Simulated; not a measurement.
# How the lattice of TlBi₂ takes up heat

TlBi₂, hexagonal, space group P6/mmm (No. 191), a = 5.557 Å and c = 3.328 Å. The phonons behind the curve were computed with LDA from force constants that density-functional perturbation theory gave on 2 × 2 × 4 wavevectors (a plane-wave cutoff of 420 eV and 12 × 12 × 16 k-points), at the computed lattice constants.

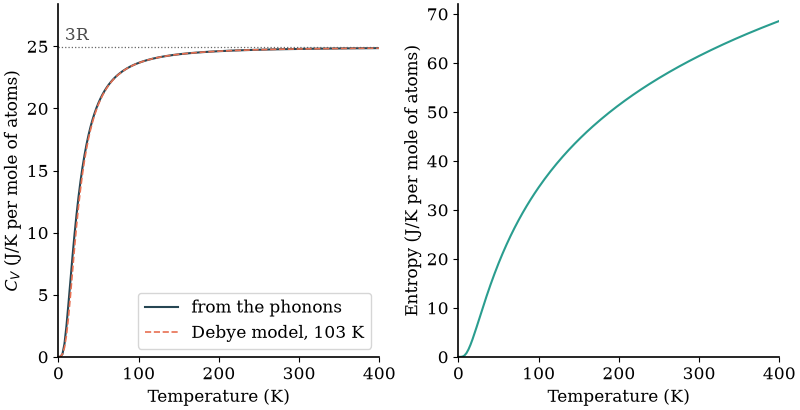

At 300 K the heat capacity is 24.8 J/K per mole of atoms, 99 % of the classical 3R = 24.9. It passes half of the classical value at 24 K. The highest phonon frequency is 85 cm⁻¹, which corresponds to 123 K: far below that temperature the stiffest modes are hardly excited. The dashed line is a Debye model with 103 K, taken from the second moment of the spectrum. It departs most near 15 K, where it is 1.2 J/K lower than the sum over the computed modes. The vibrational entropy at 300 K is 61.4 J/K per mole of atoms. All of this is harmonic, at constant volume.

The run (DFPT phonons, LDA, TlBi2, 3 atoms, k-mesh 12×12×16, cutoff 420 eV, q-mesh 2×2×4) took 25 min on 4 threads of Intel Xeon at 2.50GHz (Skylake/Cascade Lake), shared host.
